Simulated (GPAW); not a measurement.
# Na: near-edge structure at the K edge

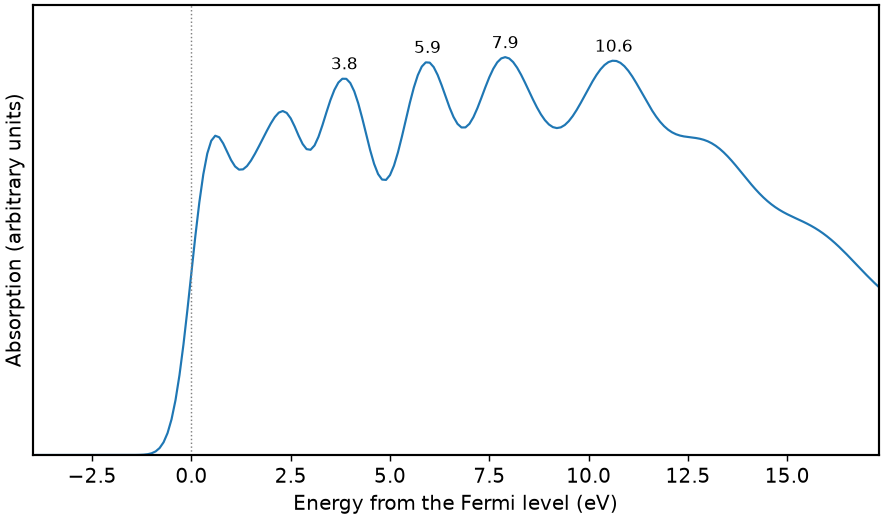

Na (space group P6₃/mmc, No. 194), a = 3.767 Å and c = 6.154 Å. Nearest to the absorbing atom are 12 Na at 3.77 Å. The Na K edge was computed with LDA in GPAW, from dipole transitions into the empty bands. One of the 6 atoms of the repeated cell carries a core hole, and the excited electron sits in the lowest empty state. The lines are broadened by a Gaussian of 0.9 eV full width that widens to 3.5 eV at 25 eV.

The highest maxima, equal to within 3 %, lie 5.9, 7.9 and 10.6 eV above the Fermi level; further maxima stand at 0.6 eV, 2.3 eV and 3.8 eV (80 %, 86 % and 95 % of its height). It climbs through half its greatest height at 0.0 eV. With holes 6.5 Å apart the shape may not be converged with the size of the cell. Part of the fall towards the end of the range may be lost weight, since the method's partial waves grow incomplete there. This is not the usual form of Na, which has the space group Im3̄m.

What the underlying runs cost (GPAW, LDA, Na, cutoff 500 eV), all on 4 MPI ranks of Arm Neoverse V2, shared host:

| run | atoms | k-mesh | spectrum's k-mesh | empty bands | core hole | wall time |
| --- | --- | --- | --- | --- | --- | --- |
| SCF | 2 | 8×8×4 | – | – | – | 5.1 s |
| core-level spectrum | 6 | 4×4×4 | 5×5×5 | 138 | XCH | 5.7 min |
